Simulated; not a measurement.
**C4H4N2: a spread of methods and bases**

Aim: run C4H4N2 under a spread of inputs, and see what each costs and gives.

The runs use an electronic-structure code, Gaussian basis; the settings change from run to run.

## Step 1: The molecule

The structure was relaxed beforehand with PBE0-D4 in a triple-zeta def2 set.

10 atoms, charge 0, spin multiplicity 1.

Atoms are counted from 1 here; the program's logs count them from 0.

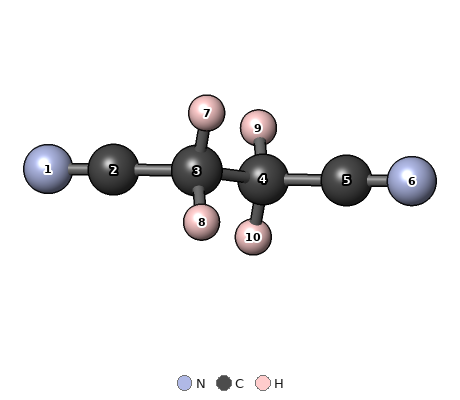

The geometry (nitrogen light blue, carbon dark grey, hydrogen pink); atoms are numbered from 1 in the order of the file.

As a file:

```csv
atom,x (Å),y (Å),z (Å)
N1,-1.53022,-2.08350,1.44101
C2,-1.16788,-1.10717,0.95581
C3,-0.68287,0.11230,0.33247
C4,0.68270,-0.11234,-0.33268
C5,1.16804,1.10723,-0.95555
N6,1.53074,2.08365,-1.44032
H7,-1.41378,0.44764,-0.40717
H8,-0.61004,0.89424,1.09208
H9,0.60980,-0.89403,-1.09254
H10,1.41351,-0.44802,0.40690
```

## Step 2: r2SCAN0/def2-SVP

Set apart from the defaults: D3(BJ) with three-body dispersion, the search for lower states set to light.

File in.yaml:

```yaml
crystal:
  periodic: [false, false, false]
  atoms:
    - {symbol: N, position_ang: [-1.530223, -2.083504, 1.441015]}
    - {symbol: C, position_ang: [-1.167880, -1.107168, 0.955805]}
    - {symbol: C, position_ang: [-0.682871, 0.112302, 0.332465]}
    - {symbol: C, position_ang: [0.682704, -0.112339, -0.332677]}
    - {symbol: C, position_ang: [1.168043, 1.107233, -0.955549]}
    - {symbol: N, position_ang: [1.530740, 2.083654, -1.440321]}
    - {symbol: H, position_ang: [-1.413777, 0.447639, -0.407174]}
    - {symbol: H, position_ang: [-0.610044, 0.894235, 1.092081]}
    - {symbol: H, position_ang: [0.609803, -0.894026, -1.092539]}
    - {symbol: H, position_ang: [1.413506, -0.448024, 0.406903]}
basis:
  gaussian: {orbitals: def2-SVP}
hamiltonian: {xc: {name: r2SCAN0}, dispersion: d3bjatm}
scf: {lower_state_search: light}
```

Run with:

```sh
dft run in.yaml --threads 4 --pin off --events-out ev --progress --plain --max-ram 10444MiB
```

Output:

```text
Functional definition: r2SCAN0
  name "r2SCAN0"
  cite "Bursch, Neugebauer, Ehlert & Grimme, J. Chem. Phys. 156, 134105 (2022) doi:10.1063/5.0086040"
  cite "Furness, Kaplan, Ning, Perdew & Sun, J. Phys. Chem. Lett. 11, 8208 (2020) doi:10.1021/acs.jpclett.0c02405"
  cite "Furness, Kaplan, Ning, Perdew & Sun, J. Phys. Chem. Lett. 11, 9248 (2020) doi:10.1021/acs.jpclett.0c03077"
  parent r2scan
  parameter a = 0.25
  parameter k0 = 0.174
  parameter k1 = 0.065
  parameter a1 = 4.9479
  exchange = (1 - a)*r2scan_x(k0 = k0, k1 = k1, a1 = a1) + a*exact_x
  correlation = r2scan_c
1208 factors; their error is unknown
mean field evaluation 1: about -7175.6502 eV, gradient 4.9e1 eV
mean field evaluation 2: about -7169.5418 eV, gradient 7.3e1 eV
mean field evaluation 4: about -7181.1931 eV, gradient 2.0e0 eV
mean field evaluation 8: about -7181.2115 eV, gradient 2.9e-2 eV
mean field evaluation 16: about -7181.2086 eV, gradient 1.5e-5 eV
mean field -7181.20859439 eV, -263.9045482457 hartree, gradient 1.5e-5 eV, S^2 0.000000; 0 other end points of the search recorded, 0 dependent functions left out
reference -7181.20860004 eV, -263.9045484534 hartree; 21, 21 occupied and 83, 83 virtual orbitals, 1208 factors
Total energy: -7181.27597008 eV, -263.9070242569 hartree
```

Wall time 1.4 s (4 threads of Arm Neoverse V2, shared host).

## Step 3: RPBE/6-31G

This run has D3(BJ) dispersion.

Changes to in.yaml since step 2:

```diff
@@ -14,4 +14,4 @@
 basis:
-  gaussian: {orbitals: def2-SVP}
-hamiltonian: {xc: {name: r2SCAN0}, dispersion: d3bjatm}
-scf: {lower_state_search: light}
+  gaussian: {orbitals: 6-31G}
+hamiltonian: {xc: {name: RPBE}, dispersion: d3bj}
+output: {forces: true}
```

Launched as before.

Output, shortened:

```text
Functional definition: RPBE
  name "RPBE"
  cite "Hammer, Hansen & Nørskov, Phys. Rev. B 59, 7413 (1999) doi:10.1103/PhysRevB.59.7413"
  cite "Perdew, Burke & Ernzerhof, Phys. Rev. Lett. 77, 3865 (1996) doi:10.1103/PhysRevLett.77.3865"
[...]
900 factors; integrals over basis functions are off by at most 1.6e-4 eV
[...]
mean field -7190.46952346 eV, -264.2448811120 hartree, gradient 1.6e-5 eV, S^2 0.000000; 0 other end points of the search recorded, 0 dependent functions left out
[...]
reference -7190.46954476 eV, -264.2448818946 hartree; 21, 21 occupied and 41, 41 virtual orbitals, 900 factors
Total energy: -7191.50454324 eV, -264.2829173872 hartree
Atom 0 at    -1.530223    -2.083504     1.441015 Å, force    -1.436905    -3.864609     1.921951 eV/Å
Atom 1 at    -1.167880    -1.107168     0.955805 Å, force     1.248535     3.386059    -1.678654 eV/Å
Atom 2 at    -0.682871     0.112302     0.332465 Å, force    -0.258376    -0.046299     0.152449 eV/Å
Atom 3 at     0.682704    -0.112339    -0.332677 Å, force     0.258556     0.046274    -0.152411 eV/Å
Atom 4 at     1.168043     1.107233    -0.955549 Å, force    -1.250030    -3.386322     1.676929 eV/Å
Atom 5 at     1.530740     2.083654    -1.440321 Å, force     1.438262     3.865065    -1.920341 eV/Å
Atom 6 at    -1.413777     0.447639    -0.407174 Å, force    -0.202170     0.174524    -0.283423 eV/Å
Atom 7 at    -0.610044     0.894235     1.092081 Å, force     0.062666     0.321801     0.210433 eV/Å
Atom 8 at     0.609803    -0.894026    -1.092539 Å, force    -0.062692    -0.321722    -0.210489 eV/Å
Atom 9 at     1.413506    -0.448024     0.406903 Å, force     0.202155    -0.174769     0.283554 eV/Å
Dipole moment:    -0.000187    -0.000056    -0.000247 e Å
```

Wall time 0.6 s (4 threads of Arm Neoverse V2, shared host).

Largest force 4.549 eV/Å, dipole 0.00 D.

## Step 4: revPBE0/aug-cc-pVDZ

Set apart from the defaults: charge +1, multiplicity 2, relativity set to none.

Changes to in.yaml since step 3:

```diff
@@ -14,4 +14,5 @@
 basis:
-  gaussian: {orbitals: 6-31G}
-hamiltonian: {xc: {name: RPBE}, dispersion: d3bj}
-output: {forces: true}
+  gaussian: {orbitals: aug-cc-pVDZ}
+total_charge: 1
+magnetization: {spin_polarized: true, initial_magnetization: 1}
+hamiltonian: {xc: {name: revPBE0}, pseudopotentials: {relativity: none}}
```

Launched as before.

Output, shortened:

```text
Functional definition: revPBE0
  name "revPBE0"
  cite "Zhang & Yang, Phys. Rev. Lett. 80, 890 (1998) doi:10.1103/PhysRevLett.80.890"
  cite "Adamo & Barone, J. Chem. Phys. 110, 6158 (1999) doi:10.1063/1.478522"
  cite "Perdew, Burke & Ernzerhof, Phys. Rev. Lett. 77, 3865 (1996) doi:10.1103/PhysRevLett.77.3865"
[...]
1620 factors; their error is unknown
[...]
mean field -7177.79725553 eV, -263.7791838551 hartree, gradient 8.1e-6 eV, S^2 0.761838; 6 other end points of the search recorded, 0 dependent functions left out
reference -7177.79732293 eV, -263.7791863319 hartree; 21, 20 occupied and 153, 154 virtual orbitals, 1620 factors
Total energy: -7177.79732293 eV, -263.7791863319 hartree
```

Wall time 18 s (4 threads of Arm Neoverse V2, shared host); peak memory 0.77 GiB.

⟨S²⟩ 0.762.

## Step 5: PBE0/def2-SVP

Options: unrestricted orbitals.

Changes to in.yaml since step 4:

```diff
@@ -14,5 +14,5 @@
 basis:
-  gaussian: {orbitals: aug-cc-pVDZ}
-total_charge: 1
-magnetization: {spin_polarized: true, initial_magnetization: 1}
-hamiltonian: {xc: {name: revPBE0}, pseudopotentials: {relativity: none}}
+  gaussian: {orbitals: def2-SVP}
+magnetization: {spin_polarized: true, initial_magnetization: 0}
+hamiltonian: {xc: {name: PBE0}}
+output: {forces: true}
```

The command is unchanged.

Output, shortened:

```text
Functional definition: PBE0
  name "PBE0"
  cite "Adamo & Barone, J. Chem. Phys. 110, 6158 (1999) doi:10.1063/1.478522"
  cite "Perdew, Burke & Ernzerhof, Phys. Rev. Lett. 77, 3865 (1996) doi:10.1103/PhysRevLett.77.3865"
  parent pbe
[...]
1076 factors; integrals over basis functions are off by at most 1.2e-3 eV
[...]
mean field -7178.01793540 eV, -263.7872936905 hartree, gradient 5.0e-5 eV, S^2 0.000000; 0 other end points of the search recorded, 0 dependent functions left out
[...]
reference -7178.01795786 eV, -263.7872945160 hartree; 21, 21 occupied and 83, 83 virtual orbitals, 1076 factors
Total energy: -7178.01795786 eV, -263.7872945160 hartree
Atom 0 at    -1.530223    -2.083504     1.441015 Å, force    -0.328495    -0.868331     0.434808 eV/Å
Atom 1 at    -1.167880    -1.107168     0.955805 Å, force     0.212798     0.726706    -0.330846 eV/Å
Atom 2 at    -0.682871     0.112302     0.332465 Å, force     0.210127    -0.258391    -0.035491 eV/Å
Atom 3 at     0.682704    -0.112339    -0.332677 Å, force    -0.209918     0.258383     0.035633 eV/Å
Atom 4 at     1.168043     1.107233    -0.955549 Å, force    -0.213264    -0.726756     0.330333 eV/Å
Atom 5 at     1.530740     2.083654    -1.440321 Å, force     0.328758     0.868532    -0.434544 eV/Å
Atom 6 at    -1.413777     0.447639    -0.407174 Å, force    -0.206894     0.101244    -0.186567 eV/Å
Atom 7 at    -0.610044     0.894235     1.092081 Å, force     0.001461     0.217090     0.201920 eV/Å
Atom 8 at     0.609803    -0.894026    -1.092539 Å, force    -0.001460    -0.217048    -0.201945 eV/Å
Atom 9 at     1.413506    -0.448024     0.406903 Å, force     0.206886    -0.101429     0.186698 eV/Å
Dipole moment:    -0.000192    -0.000055    -0.000252 e Å
```

Run time: 1.6 s. Hardware: 4 threads of Arm Neoverse V2, shared host; peak memory 0.27 GiB.

Largest force 1.025 eV/Å, dipole 0.00 D, ⟨S²⟩ 0.000.

## Step 6: CAM-B3LYP/6-31G*

Options: D3(BJ) with three-body dispersion.

Changes to in.yaml since step 5:

```diff
@@ -14,5 +14,4 @@
 basis:
-  gaussian: {orbitals: def2-SVP}
-magnetization: {spin_polarized: true, initial_magnetization: 0}
-hamiltonian: {xc: {name: PBE0}}
+  gaussian: {orbitals: "6-31G*"}
+hamiltonian: {xc: {name: CAM-B3LYP}, dispersion: d3bjatm}
 output: {forces: true}
```

Launched as before.

Output, shortened:

```text
Functional definition: CAM-B3LYP
  name "CAM-B3LYP"
  cite "Yanai, Tew & Handy, Chem. Phys. Lett. 393, 51 (2004) doi:10.1016/j.cplett.2004.06.011"
  cite "Iikura, Tsuneda, Yanai & Hirao, J. Chem. Phys. 115, 3540 (2001) doi:10.1063/1.1383587"
  cite "Becke, Phys. Rev. A 38, 3098 (1988) doi:10.1103/PhysRevA.38.3098"
  cite "Lee, Yang & Parr, Phys. Rev. B 37, 785 (1988) doi:10.1103/PhysRevB.37.785"
  cite "Vosko, Wilk & Nusair, Can. J. Phys. 58, 1200 (1980) doi:10.1139/p80-159"
[...]
  # Exact exchange under (alpha + beta erf(omega r))/r, Becke's under what is left of 1/r.
[...]
981 factors; integrals over basis functions are off by at most 6.8e-4 eV
294 factors; integrals over basis functions are off by at most 1.1e-5 eV
[...]
mean field -7188.18426179 eV, -264.1608992944 hartree, gradient 3.5e-5 eV, S^2 0.000000; 0 other end points of the search recorded, 0 dependent functions left out
[...]
Atom 0 at    -1.530223    -2.083504     1.441015 Å, force    -0.225885    -0.594105     0.298064 eV/Å
Atom 1 at    -1.167880    -1.107168     0.955805 Å, force     0.116989     0.301935    -0.152889 eV/Å
Atom 2 at    -0.682871     0.112302     0.332465 Å, force    -0.022718     0.206730    -0.049215 eV/Å
Atom 3 at     0.682704    -0.112339    -0.332677 Å, force     0.022863    -0.206784     0.049220 eV/Å
Atom 4 at     1.168043     1.107233    -0.955549 Å, force    -0.117304    -0.301916     0.152584 eV/Å
Atom 5 at     1.530740     2.083654    -1.440321 Å, force     0.226036     0.594270    -0.297937 eV/Å
Atom 6 at    -1.413777     0.447639    -0.407174 Å, force    -0.019612     0.034062    -0.035229 eV/Å
Atom 7 at    -0.610044     0.894235     1.092081 Å, force     0.008198     0.049612     0.016472 eV/Å
Atom 8 at     0.609803    -0.894026    -1.092539 Å, force    -0.008191    -0.049614    -0.016446 eV/Å
Atom 9 at     1.413506    -0.448024     0.406903 Å, force     0.019624    -0.034190     0.035376 eV/Å
Dipole moment:    -0.000197    -0.000057    -0.000256 e Å
```

Wall time 1.1 s (4 threads of Arm Neoverse V2, shared host).

Largest force 0.702 eV/Å, dipole 0.00 D.

## Step 7: RPA/cc-pVTZ

Set apart from the defaults: density fitting with cc-pVTZ-jkfit, the search for lower states set to off.

Changes to in.yaml since step 6:

```diff
@@ -14,4 +14,5 @@
 basis:
-  gaussian: {orbitals: "6-31G*"}
-hamiltonian: {xc: {name: CAM-B3LYP}, dispersion: d3bjatm}
-output: {forces: true}
+  gaussian: {orbitals: cc-pVTZ, fitting: {mean_field: cc-pVTZ-jkfit}}
+hamiltonian: {xc: {name: HF}}
+correlation: {method: rpa}
+scf: {lower_state_search: off}
```

The command is unchanged.

Output, shortened:

```text
Functional definition: HF
  name "HF"
  cite "Fock, Z. Phys. 61, 126 (1930) doi:10.1007/BF01340294"
  parent pbe
[...]
594 factors; integrals over basis functions are off by at most 6.2e-1 eV
[...]
mean field -7150.52700630 eV, -262.7770206801 hartree, gradient 1.2e-6 eV, S^2 0.000000; 0 other end points of the search recorded, 0 dependent functions left out
6 core orbitals not correlated: weight in the atoms' cores, before any rotation towards them, 1.000 or more for the frozen orbitals, at most 0.000 for the correlated occupied ones
reference -7150.52700630 eV, -262.7770206801 hartree; 15, 15 occupied and 215, 215 virtual orbitals, 594 factors
Total energy: -7181.62144845 eV, -263.9197203526 hartree
Checks for a lower state left out: stability, starts, cluster_reference, orbital_swaps, neighbouring_geometries, increment
```

Wall time 0.8 s (4 threads of Arm Neoverse V2, shared host); peak memory 0.33 GiB.

## Step 8: B2GP-PLYP/ANO-RCC-VTZP

Options: unrestricted orbitals, finite nuclei, the search for lower states set to light.

Changes to in.yaml since step 7:

```diff
@@ -14,5 +14,5 @@
 basis:
-  gaussian: {orbitals: cc-pVTZ, fitting: {mean_field: cc-pVTZ-jkfit}}
-hamiltonian: {xc: {name: HF}}
-correlation: {method: rpa}
-scf: {lower_state_search: off}
+  gaussian: {orbitals: ANO-RCC-VTZP, nuclear_model: gaussian}
+magnetization: {spin_polarized: true, initial_magnetization: 0}
+hamiltonian: {xc: {name: B2GP-PLYP}}
+scf: {lower_state_search: light}
```

Launched as before.

Output, shortened:

```text
Functional definition: B2GP-PLYP
  name "B2GP-PLYP"
  cite "Karton, Tarnopolsky, Lamère, Schatz & Martin, J. Phys. Chem. A 112, 12868 (2008) doi:10.1021/jp801805p"
  cite "Becke, Phys. Rev. A 38, 3098 (1988) doi:10.1103/PhysRevA.38.3098"
  cite "Lee, Yang & Parr, Phys. Rev. B 37, 785 (1988) doi:10.1103/PhysRevB.37.785"
[...]
1382 factors; integrals over basis functions are off by at most 7.2e-4 eV
[...]
mean field -7179.59711606 eV, -263.8453275094 hartree, gradient 1.7e-6 eV, S^2 0.000000; 0 other end points of the search recorded, 0 dependent functions left out
6 core orbitals not correlated: weight in the atoms' cores, before any rotation towards them, 1.000 or more for the frozen orbitals, at most 0.000 for the correlated occupied ones
reference -7179.59725530 eV, -263.8453326266 hartree; 15, 15 occupied and 215, 215 virtual orbitals, 1382 factors
second order -32.16006874 eV of doubles, -0.00000000 eV of singles
Total energy: -7191.17488005 eV, -264.2708024885 hartree
Relativity: scalar
```

Run time: 11 s. Hardware: 4 threads of Arm Neoverse V2, shared host; peak memory 0.84 GiB.

⟨S²⟩ 0.000.

## Step 9: wPBEh/def2-TZVPD

Options: unrestricted orbitals.

Changes to in.yaml since step 8:

```diff
@@ -14,5 +14,5 @@
 basis:
-  gaussian: {orbitals: ANO-RCC-VTZP, nuclear_model: gaussian}
+  gaussian: {orbitals: def2-TZVPD}
 magnetization: {spin_polarized: true, initial_magnetization: 0}
-hamiltonian: {xc: {name: B2GP-PLYP}}
-scf: {lower_state_search: light}
+hamiltonian: {xc: {name: wPBEh}}
+output: {forces: true}
```

Launched as before.

Output, shortened:

```text
Functional definition: wPBEh
  name "wPBEh"
  cite "Heyd, Scuseria & Ernzerhof, J. Chem. Phys. 118, 8207 (2003) doi:10.1063/1.1564060"
  cite "Krukau, Vydrov, Izmaylov & Scuseria, J. Chem. Phys. 125, 224106 (2006) doi:10.1063/1.2404663"
  cite "Heyd & Scuseria, J. Chem. Phys. 120, 7274 (2004) doi:10.1063/1.1668634"
  cite "Ernzerhof & Perdew, J. Chem. Phys. 109, 3313 (1998) doi:10.1063/1.476928"
  cite "Perdew, Burke & Ernzerhof, Phys. Rev. Lett. 77, 3865 (1996) doi:10.1103/PhysRevLett.77.3865"
  parent pbe
[...]
1258 factors; their error is unknown
140 factors; integrals over basis functions are off by at most 3.0e-7 eV
[...]
mean field -7186.73749632 eV, -264.1077316440 hartree, gradient 7.6e-6 eV, S^2 0.000000; 0 other end points of the search recorded, 0 dependent functions left out
[...]
Atom 0 at    -1.530223    -2.083504     1.441015 Å, force     0.011055     0.034465    -0.016280 eV/Å
Atom 1 at    -1.167880    -1.107168     0.955805 Å, force    -0.021432    -0.037606     0.022553 eV/Å
Atom 2 at    -0.682871     0.112302     0.332465 Å, force    -0.017413    -0.007478     0.011730 eV/Å
Atom 3 at     0.682704    -0.112339    -0.332677 Å, force     0.017588     0.007441    -0.011681 eV/Å
Atom 4 at     1.168043     1.107233    -0.955549 Å, force     0.021289     0.037656    -0.022651 eV/Å
Atom 5 at     1.530740     2.083654    -1.440321 Å, force    -0.011132    -0.034362     0.016124 eV/Å
Atom 6 at    -1.413777     0.447639    -0.407174 Å, force     0.003797    -0.000005     0.005773 eV/Å
Atom 7 at    -0.610044     0.894235     1.092081 Å, force    -0.002206    -0.003247    -0.005597 eV/Å
Atom 8 at     0.609803    -0.894026    -1.092539 Å, force     0.002228     0.003238     0.005641 eV/Å
Atom 9 at     1.413506    -0.448024     0.406903 Å, force    -0.003774    -0.000103    -0.005612 eV/Å
Dipole moment:    -0.000206    -0.000060    -0.000269 e Å
```

Run time: 6.5 s. Hardware: 4 threads of Arm Neoverse V2, shared host; peak memory 0.86 GiB.

Largest force 0.049 eV/Å, dipole 0.00 D, ⟨S²⟩ 0.000.

## Step 10: SPW92/x2c-TZVPPall

Set apart from the defaults: charge +1, multiplicity 2, a grid of angular degree 23, the search for lower states set to light.

Changes to in.yaml since step 9:

```diff
@@ -14,5 +14,7 @@
 basis:
-  gaussian: {orbitals: def2-TZVPD}
-magnetization: {spin_polarized: true, initial_magnetization: 0}
-hamiltonian: {xc: {name: wPBEh}}
+  gaussian: {orbitals: x2c-TZVPPall, final_grid: {core_spheres: 8, valence_spheres: 7, degree: 23}}
+total_charge: 1
+magnetization: {spin_polarized: true, initial_magnetization: 1}
+hamiltonian: {xc: {name: SPW92}}
+scf: {lower_state_search: light}
 output: {forces: true}
```

Launched as before.

Output, shortened:

```text
Functional definition: SPW92
  name "SPW92"
  cite "Dirac, Proc. Camb. Phil. Soc. 26, 376 (1930) doi:10.1017/S0305004100016108"
  cite "Slater, Phys. Rev. 81, 385 (1951) doi:10.1103/PhysRev.81.385"
  cite "Perdew & Wang, Phys. Rev. B 45, 13244 (1992) doi:10.1103/PhysRevB.45.13244"
[...]
1266 factors; their error is unknown
[...]
mean field -7122.95972679 eV, -261.7639418439 hartree, gradient 7.4e-6 eV, S^2 0.750955; 10 other end points of the search recorded, 0 dependent functions left out
[...]
reference -7122.95976842 eV, -261.7639433738 hartree; 21, 20 occupied and 221, 222 virtual orbitals, 1266 factors
Total energy: -7122.95976842 eV, -261.7639433738 hartree
Relativity: scalar
Atom 0 at    -1.530223    -2.083504     1.441015 Å, force    -0.958258    -2.461060     1.247210 eV/Å
Atom 1 at    -1.167880    -1.107168     0.955805 Å, force     1.073083     3.423249    -1.595690 eV/Å
Atom 2 at    -0.682871     0.112302     0.332465 Å, force     0.971099    -2.286049     0.160368 eV/Å
Atom 3 at     0.682704    -0.112339    -0.332677 Å, force    -0.970438     2.286274    -0.159526 eV/Å
Atom 4 at     1.168043     1.107233    -0.955549 Å, force    -1.074556    -3.423694     1.593937 eV/Å
Atom 5 at     1.530740     2.083654    -1.440321 Å, force     0.959205     2.461497    -1.246102 eV/Å
Atom 6 at    -1.413777     0.447639    -0.407174 Å, force    -0.657442     0.388324    -0.291758 eV/Å
Atom 7 at    -0.610044     0.894235     1.092081 Å, force    -0.245598     0.617317     0.476399 eV/Å
Atom 8 at     0.609803    -0.894026    -1.092539 Å, force     0.245437    -0.617173    -0.476564 eV/Å
Atom 9 at     1.413506    -0.448024     0.406903 Å, force     0.657466    -0.388685     0.291725 eV/Å
Dipole moment:    -0.000192    -0.000050    -0.000284 e Å
```

It took 11 s on 4 threads of Arm Neoverse V2, shared host; peak memory 0.77 GiB.

Largest force 3.926 eV/Å, ⟨S²⟩ 0.751.

## Step 11: The runs in one table

```
                 level  charge  multiplicity  geometry  functions  energy (eV)   time
      r2SCAN0/def2-SVP       0             1   relaxed        104    -7181.276  1.4 s
            RPBE/6-31G       0             1   relaxed         62    -7191.505  0.6 s
   revPBE0/aug-cc-pVDZ       1             2   relaxed        174    -7177.797   18 s
         PBE0/def2-SVP       0             1   relaxed        104    -7178.018  1.6 s
      CAM-B3LYP/6-31G*       0             1   relaxed         98    -7188.343  1.1 s
           RPA/cc-pVTZ       0             1   relaxed        236    -7181.621  0.8 s
B2GP-PLYP/ANO-RCC-VTZP       0             1   relaxed        236    -7191.175   11 s
      wPBEh/def2-TZVPD       0             1   relaxed        258    -7186.738  6.5 s
    SPW92/x2c-TZVPPall       1             2   relaxed        242    -7122.960   11 s
```

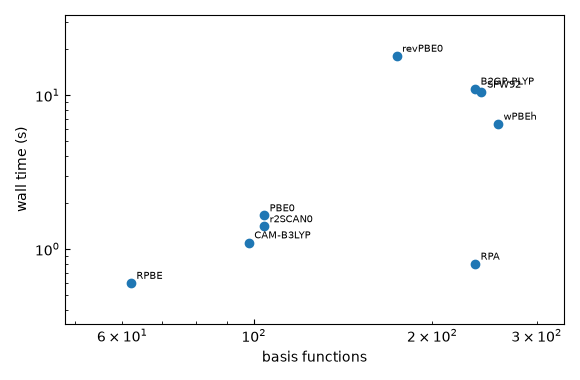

Wall time against the number of basis functions (shared host).

## Step 12: Summary of results

```
                                         quantity                      value
                                             runs                          9
                                         quickest          RPBE/6-31G, 0.6 s
                                          slowest  revPBE0/aug-cc-pVDZ, 18 s
spread of total energies, same state and geometry                    13.5 eV
                  dipole, same state and geometry             0.00 to 0.00 D
```

In words: Run time spans a factor of 30, from RPBE/6-31G to revPBE0/aug-cc-pVDZ. The jobs differ in tasks and options as well as level. The totals spread over 13 eV; they can't be compared across methods or bases. At the PBE0-D4/def2-TZVP geometry and in the same state, runs without warnings or point charges leave forces up to 4.55 eV/Å (RPBE/6-31G).
